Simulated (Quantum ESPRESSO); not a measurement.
## KI (Fm-3m): functionals and potentials for phonons

Wanted: the same phonon run on KI (Fm-3m) at several levels.

Method: DFT LDA, scalar-relativistic, plane waves, PseudoDojo norm-conserving pseudopotentials, in Quantum ESPRESSO 7.5.

## (1) The starting structure

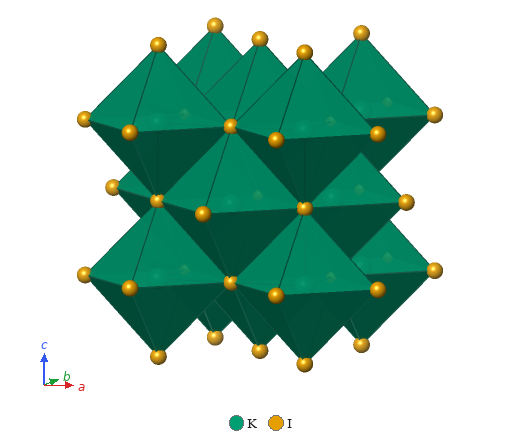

Start, viewed slightly off an axis; potassium teal, iodine orange. This picture shows the conventional cell, with its axes. Some periodic images of atoms are drawn too.

As a file:

```cif
data_structure
_symmetry_space_group_name_H-M 'P 1'
_symmetry_Int_Tables_number 1
_cell_length_a 4.9961
_cell_length_b 4.9961
_cell_length_c 4.9961
_cell_angle_alpha 60.000
_cell_angle_beta 60.000
_cell_angle_gamma 60.000
_cell_volume 88.18
loop_
_atom_site_label
_atom_site_type_symbol
_atom_site_fract_x
_atom_site_fract_y
_atom_site_fract_z
_atom_site_occupancy
K1 K 0.00000 0.00000 0.00000 1
I2 I 0.50000 0.50000 0.50000 1
```

## (2) A first look

A cheap run with smearing and empty bands tells whether the crystal has a gap, which decides between fixed occupations and smearing later on.

Input file probe.in:

```
&control
   calculation = 'scf'
   prefix = 'x'
   outdir = './tmp'
   pseudo_dir = './pseudo'
   tprnfor = .true.
   tstress = .true.
   verbosity = 'high'
/
&system
   ibrav = 0
   nat = 2
   ntyp = 2
   ecutwfc = 72.0
   occupations = 'smearing'
   smearing = 'gaussian'
   degauss = 0.01
/
&electrons
   conv_thr = 1.0d-07
   mixing_beta = 0.7
   electron_maxstep = 100
/
ATOMIC_SPECIES
 K      39.0983  K.upf
 I     126.9045  I.upf
CELL_PARAMETERS angstrom
     0.000000000    3.532775000    3.532775000
     3.532775000    0.000000000    3.532775000
     3.532775000    3.532775000    0.000000000
ATOMIC_POSITIONS crystal
 K      0.000000000   0.000000000   0.000000000
 I      0.500000000   0.500000000   0.500000000
K_POINTS automatic
 4 4 4 0 0 0
```

Launch:

```bash
$ OMP_NUM_THREADS=1 mpirun -n 4 pw.x -nk 4 -in probe.in > probe.out
```

The program printed:

```text
[banners, grids, parts of the stress and lines that vanish by symmetry left out]
Program PWSCF v.7.5
     Message from routine setup:
     using ibrav=0 with symmetry is DISCOURAGED, use correct ibrav instead
[...]
kinetic-energy cutoff     =      72.0000  Ry
     charge density cutoff     =     288.0000  Ry
     scf convergence threshold =      1.0E-07
[...]
Exchange-correlation= SLA  PW   NOGX NOGC
                           (   1   4   0   0   0   0   0)
[...]
48 Sym. Ops., with inversion, found
[...]
(     0          1          0      )
                  (     0          0          1      )
[...]
( -0.0000000  1.0000000  0.0000000 )
                  ( -0.0000000  0.0000000  1.0000000 )
[...]
(     1          0         -1      )
                  (     0          0         -1      )
[...]
(  0.0000000 -1.0000000 -0.0000000 )
[...]
(    -1          1          0      )
                  (     0          1         -1      )
[...]
( -1.0000000  0.0000000 -0.0000000 )
                  ( -0.0000000  1.0000000 -0.0000000 )
[...]
number of k points=     8  Gaussian smearing, width (Ry)=  0.0100
[...]
End of self-consistent calculation
[...]
the Fermi energy is     3.5805 ev
!    total energy              =     -86.08744974 Ry
[...]
convergence has been achieved in   5 iterations
[...]
atom    1 type  1   force =     0.00000000    0.00000000   -0.00000000
     atom    2 type  2   force =     0.00000000    0.00000000    0.00000000
[...]
Total force =     0.000000     Total SCF correction =     0.000000
[...]
total   stress  (Ry/bohr**3)                   (kbar)     P=      -13.14
[...]
XML data file, charge density, pseudopotentials, collected wavefunctions

   JOB DONE.
```

The job ended after 4.5 s (4 MPI ranks of Intel Xeon at 2.70GHz, shared host).

This step gave:

```yaml
volume_per_atom: 44.09 Å³
pressure: -1.314 GPa
gap_on_the_k_mesh: 3.602 eV
```

A gap of 3.6 eV opens on this mesh, so the crystal is taken as an insulator; the start stands at -1.3 GPa.

## (3) Relaxing the cell and atoms

The relaxation runs at a cutoff a fifth above that of the response, since stress converges more slowly with the basis than frequencies do. Forces and stress are brought to rest with tight thresholds.

Input file relax.in:

```
&control
   calculation = 'vc-relax'
   prefix = 'x'
   outdir = './tmp'
   pseudo_dir = './pseudo'
   tprnfor = .true.
   tstress = .true.
   forc_conv_thr = 2.0d-05
   etot_conv_thr = 1.0d-07
   nstep = 40
/
&system
   ibrav = 0
   nat = 2
   ntyp = 2
   ecutwfc = 86
   occupations = 'fixed'
   nbnd = 10
/
&electrons
   conv_thr = 1.0d-11
   mixing_beta = 0.7
   electron_maxstep = 100
/
&ions
/
&cell
   press_conv_thr = 0.2
/
ATOMIC_SPECIES
 K      39.0983  K.upf
 I     126.9045  I.upf
CELL_PARAMETERS angstrom
     0.000000000    3.532775000    3.532775000
     3.532775000    0.000000000    3.532775000
     3.532775000    3.532775000    0.000000000
ATOMIC_POSITIONS crystal
 K      0.000000000   0.000000000   0.000000000
 I      0.500000000   0.500000000   0.500000000
K_POINTS automatic
 6 6 6 0 0 0
```

Launch:

```bash
$ OMP_NUM_THREADS=1 mpirun -n 4 pw.x -nk 4 -in relax.in > relax.out
```

The program printed:

```text
[banners, grids, parts of the stress and lines that vanish by symmetry left out]
[banner, memory and clock lines left out]
Program PWSCF v.7.5

[...]
kinetic-energy cutoff     =      86.0000  Ry
     charge density cutoff     =     344.0000  Ry
     scf convergence threshold =      1.0E-11
[...]
energy convergence thresh.=      1.0E-07
     force convergence thresh. =      2.0E-05
     press convergence thresh. =      2.0E-01
     Exchange-correlation= SLA  PW   NOGX NOGC
                           (   1   4   0   0   0   0   0)
[...]
48 Sym. Ops., with inversion, found
[...]
number of k points=    16
[...]
End of self-consistent calculation
[...]
highest occupied, lowest unoccupied level (ev):     1.1084    4.7117
!    total energy              =     -86.08756510 Ry
[...]
convergence has been achieved in  10 iterations
[...]
atom    1 type  1   force =     0.00000000   -0.00000000    0.00000000
     atom    2 type  2   force =     0.00000000    0.00000000    0.00000000
     Total force =     0.000000     Total SCF correction =     0.000000
[...]
total   stress  (Ry/bohr**3)                   (kbar)     P=      -13.18
[...]
number of bfgs steps    =   0
[...]
CELL_PARAMETERS (angstrom)
[...]
ATOMIC_POSITIONS (crystal)
K               -0.0000000000        0.0000000000       -0.0000000000
I                0.5000000000        0.5000000000        0.5000000000
[...]
New effective cutoffs (rho, wfc):  345.23   86.38
[...]
End of self-consistent calculation
[...]
highest occupied, lowest unoccupied level (ev):     1.1554    4.7739
!    total energy              =     -86.08791428 Ry
[...]
convergence has been achieved in   7 iterations
[...]
atom    1 type  1   force =     0.00000000    0.00000000    0.00000000
     atom    2 type  2   force =    -0.00000000   -0.00000000   -0.00000000
     Total force =     0.000000     Total SCF correction =     0.000000
[...]
total   stress  (Ry/bohr**3)                   (kbar)     P=      -12.56
[...]
number of bfgs steps    =   1
[...]
WARNING: bfgs curvature condition failed, Theta= 0.843
[...]
CELL_PARAMETERS (angstrom)
[...]
ATOMIC_POSITIONS (crystal)
K               -0.0000000000        0.0000000000       -0.0000000000
I                0.5000000000        0.5000000000        0.5000000000
[...]
New effective cutoffs (rho, wfc):  347.57   86.96
[...]
End of self-consistent calculation
[...]
highest occupied, lowest unoccupied level (ev):     1.2268    4.8686
!    total energy              =     -86.08840309 Ry
[...]
convergence has been achieved in   8 iterations
[...]
atom    1 type  1   force =    -0.00000000    0.00000000    0.00000000
     atom    2 type  2   force =     0.00000000    0.00000000    0.00000000
     Total force =     0.000000     Total SCF correction =     0.000000
[...]
total   stress  (Ry/bohr**3)                   (kbar)     P=      -11.59
[...]
number of bfgs steps    =   2
[...]
CELL_PARAMETERS (angstrom)
[...]
ATOMIC_POSITIONS (crystal)
[...]
New effective cutoffs (rho, wfc):  351.12   87.85
[...]
End of self-consistent calculation
[...]
highest occupied, lowest unoccupied level (ev):     1.7730    5.5936
!    total energy              =     -86.09050091 Ry
[...]
convergence has been achieved in   7 iterations
[...]
atom    1 type  1   force =    -0.00000000    0.00000000    0.00000000
     atom    2 type  2   force =     0.00000000    0.00000000    0.00000000
     Total force =     0.000000     Total SCF correction =     0.000000
[...]
total   stress  (Ry/bohr**3)                   (kbar)     P=       -2.68
[...]
number of bfgs steps    =   5
[...]
New effective cutoffs (rho, wfc):  369.68   92.49
[...]
highest occupied, lowest unoccupied level (ev):     1.9271    5.7988
!    total energy              =     -86.09058710 Ry
[...]
convergence has been achieved in   9 iterations
[...]
atom    1 type  1   force =     0.00000000    0.00000000    0.00000000
     atom    2 type  2   force =    -0.00000000   -0.00000000   -0.00000000
     Total force =     0.000000     Total SCF correction =     0.000000
[...]
total   stress  (Ry/bohr**3)                   (kbar)     P=        0.31
[...]
number of bfgs steps    =   6
[...]
New effective cutoffs (rho, wfc):  369.18   92.37
[...]
highest occupied, lowest unoccupied level (ev):     1.9108    5.7771
!    total energy              =     -86.09058821 Ry
[...]
convergence has been achieved in   6 iterations
[...]
atom    1 type  1   force =     0.00000000    0.00000000    0.00000000
     atom    2 type  2   force =     0.00000000    0.00000000    0.00000000
     Total force =     0.000000     Total SCF correction =     0.000000
[...]
total   stress  (Ry/bohr**3)                   (kbar)     P=       -0.01
[...]
number of bfgs steps    =   7
[...]
CELL_PARAMETERS (angstrom)
[...]
ATOMIC_POSITIONS (crystal)
[...]
New effective cutoffs (rho, wfc):  369.20   92.37
[...]
End of self-consistent calculation
[...]
highest occupied, lowest unoccupied level (ev):     1.9114    5.7779
!    total energy              =     -86.09058821 Ry
[...]
convergence has been achieved in   4 iterations
[...]
atom    1 type  1   force =     0.00000000    0.00000000    0.00000000
     atom    2 type  2   force =     0.00000000    0.00000000    0.00000000
     Total force =     0.000000     Total SCF correction =     0.000000
[...]
total   stress  (Ry/bohr**3)                   (kbar)     P=       -0.00
[...]
bfgs converged in   9 scf cycles and   8 bfgs steps
[...]
End of BFGS Geometry Optimization
     Final enthalpy           =     -86.0905882133 Ry
     File ./tmp/x.bfgs deleted, as requested
[...]
CELL_PARAMETERS (angstrom)
[...]
ATOMIC_POSITIONS (crystal)
K               -0.0000000000        0.0000000000       -0.0000000000
I                0.5000000000        0.5000000000        0.5000000000
[...]
Final scf calculation at the relaxed structure.
[...]
kinetic-energy cutoff     =      86.0000  Ry
     charge density cutoff     =     344.0000  Ry
     scf convergence threshold =      1.0E-13
[...]
press convergence thresh. =      2.0E-01
     Exchange-correlation= SLA  PW   NOGX NOGC
                           (   1   4   0   0   0   0   0)
[...]
48 Sym. Ops., with inversion, found
[...]
number of k points=    16
[...]
c_bands:  1 eigenvalues not converged
[...]
End of self-consistent calculation
[...]
highest occupied, lowest unoccupied level (ev):     1.9114    5.7779
!    total energy              =     -86.09057398 Ry
[...]
convergence has been achieved in  11 iterations
[...]
atom    1 type  1   force =     0.00000000    0.00000000    0.00000000
     atom    2 type  2   force =     0.00000000    0.00000000   -0.00000000
     Total force =     0.000000     Total SCF correction =     0.000000
[...]
total   stress  (Ry/bohr**3)                   (kbar)     P=       -0.02
[...]
XML data file, charge density, pseudopotentials, collected wavefunctions
```

Wall time 1.8 min (4 MPI ranks).

Relaxation path:

| step | energy less that of the first step (eV) | largest force (eV/Å) | pressure (GPa) | volume (Å³) |
| --- | --- | --- | --- | --- |
| 1 | 0.0000 | 0.0000 | -1.32 | 88.18 |
| 2 | -0.0048 | 0.0000 | -1.26 | 87.59 |
| 3 | -0.0114 | 0.0000 | -1.16 | 86.71 |
| 4 | -0.0203 | 0.0000 | -1.00 | 85.40 |
| 5 | -0.0308 | 0.0000 | -0.74 | 83.45 |
| 6 | -0.0399 | 0.0000 | -0.27 | 80.60 |
| 7 | -0.0411 | 0.0000 | 0.03 | 79.05 |
| 8 | -0.0411 | 0.0000 | 0.00 | 79.21 |
| 9 | -0.0411 | 0.0000 | 0.00 | 79.20 |
| 10 | -0.0409 | 0.0000 | 0.00 | 79.20 |

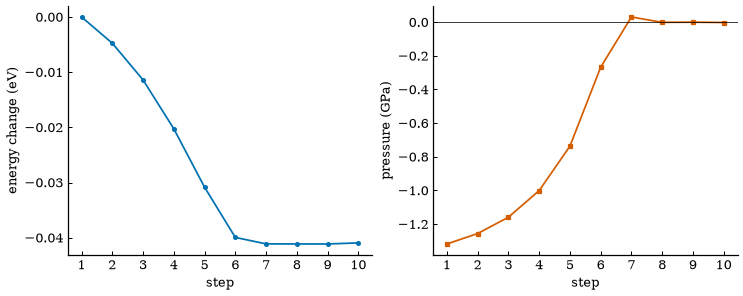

Energy and pressure along the relaxation.

| conventional cell, symmetrised | before | after | change |
| --- | --- | --- | --- |
| a (Å) | 7.066 | 6.817 | -3.5 % |
| b (Å) | 7.066 | 6.817 | -3.5 % |
| c (Å) | 7.066 | 6.817 | -3.5 % |
| volume (Å³/atom) | 44.09 | 39.60 | -10.2 % |

Final coordinates:

```cif
data_structure
_symmetry_space_group_name_H-M 'P 1'
_symmetry_Int_Tables_number 1
_cell_length_a 4.8204
_cell_length_b 4.8204
_cell_length_c 4.8204
_cell_angle_alpha 60.000
_cell_angle_beta 60.000
_cell_angle_gamma 60.000
_cell_volume 79.20
loop_
_atom_site_label
_atom_site_type_symbol
_atom_site_fract_x
_atom_site_fract_y
_atom_site_fract_z
_atom_site_occupancy
K1 K 0.00000 0.00000 0.00000 1
I2 I 0.50000 0.50000 0.50000 1
```

The last row of the table of steps is pw.x's closing run on a basis chosen anew for the final cell, so its energy can jump.

Read from the output:

| Item | Value |
| --- | --- |
| volume per atom | 39.60 Å³ |
| pressure | -0.002 GPa |
| gap on the k-mesh | 3.866 eV |

The volume changes by -10.2 % from the cell with which this run began.

## (4) Self-consistent run for the response

The response is built on this ground state, so it is converged far tighter than an energy would need. With a gap, occupations are fixed, which also allows the response to an electric field.

Input file scf.in:

```
&control
   calculation = 'scf'
   prefix = 'x'
   outdir = './tmp'
   pseudo_dir = './pseudo'
   tprnfor = .true.
   tstress = .true.
/
&system
   ibrav = 0
   nat = 2
   ntyp = 2
   ecutwfc = 72.0
   occupations = 'fixed'
   nbnd = 10
/
&electrons
   conv_thr = 1.0d-12
   mixing_beta = 0.7
   electron_maxstep = 100
/
ATOMIC_SPECIES
 K      39.0983  K.upf
 I     126.9045  I.upf
CELL_PARAMETERS angstrom
     0.000000000    3.408525058    3.408525058
     3.408525058    0.000000000    3.408525058
     3.408525058    3.408525058    0.000000000
ATOMIC_POSITIONS crystal
 K      0.000000000   0.000000000   0.000000000
 I      0.500000000   0.500000000   0.500000000
K_POINTS automatic
 6 6 6 0 0 0
```

Launch:

```bash
$ OMP_NUM_THREADS=1 mpirun -n 4 pw.x -nk 4 -in scf.in > scf.out
```

The program printed:

```text
[banners, grids, parts of the stress and lines that vanish by symmetry left out]
[banner, memory and clock lines left out]
Program PWSCF v.7.5

[...]
kinetic-energy cutoff     =      72.0000  Ry
     charge density cutoff     =     288.0000  Ry
     scf convergence threshold =      1.0E-12
[...]
Exchange-correlation= SLA  PW   NOGX NOGC
                           (   1   4   0   0   0   0   0)
[...]
48 Sym. Ops., with inversion, found
[...]
number of k points=    16
[...]
End of self-consistent calculation
[...]
highest occupied, lowest unoccupied level (ev):     1.9114    5.7779
!    total energy              =     -86.09054235 Ry
[...]
convergence has been achieved in  10 iterations
[...]
atom    1 type  1   force =    -0.00000000    0.00000000   -0.00000000
     atom    2 type  2   force =     0.00000000    0.00000000    0.00000000
     Total force =     0.000000     Total SCF correction =     0.000000
[...]
total   stress  (Ry/bohr**3)                   (kbar)     P=       -0.03
[...]
XML data file, charge density, pseudopotentials, collected wavefunctions
```

Elapsed: 10 s, on 4 MPI ranks.

Read from the output:

| Property | Result |
| --- | --- |
| pressure | -0.003000 GPa |

The cell stands at -0.0030 GPa, close enough for phonons.

[end of part 1 of 4]

[Host names and launcher messages were left out of these logs when they were recorded.]

[Logs are printed without paths, hosts, clocks, repeated set-up lines and the standing remarks that a program may print on its own settings, such as how far it seeks lower states.]

[Hosts, paths, dates, database ids (printed as entryN), source tags and the programs' standing remarks are cut or masked in the printed files.]
